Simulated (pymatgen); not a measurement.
# Which form of LiCuSbO₄?

LiCuSbO₄ is shown here in two structures: orthorhombic Imma with a = 5.859 Å, b = 6.104 Å and c = 9.151 Å, and tetragonal P4₃22 with a = 6.157 Å and c = 8.454 Å; both cells were computed by DFT. Both X-ray powder patterns were calculated from the crystal structure from 0° to 9° for X-rays of 0.3542 Å (kinematic theory, neutral, spherical atoms, B factors of 0.3 to 0.4 Å²). Lines under 2 % of the strongest are left out.

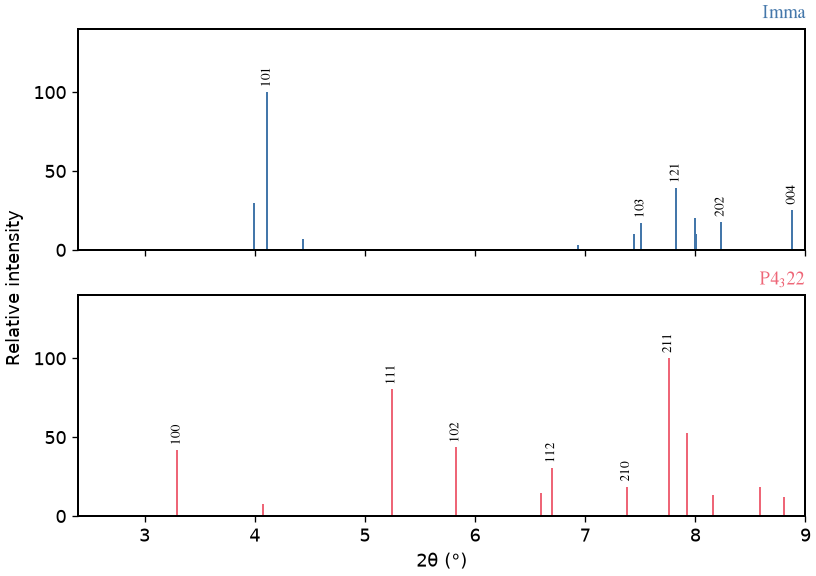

A line at 5.25° (80 %) points to P4₃22: Imma has none within 0.6° of it. The Imma form takes 11.7 Å³ an atom, the P4₃22 form 11.4 Å³. The simulation doesn't tell which of the two is stable.

Run times and hardware (pymatgen, X-ray powder pattern, LiCuSbO4): 2 runs, 1.2 s each, on 1 thread of Arm Neoverse V2, shared host.
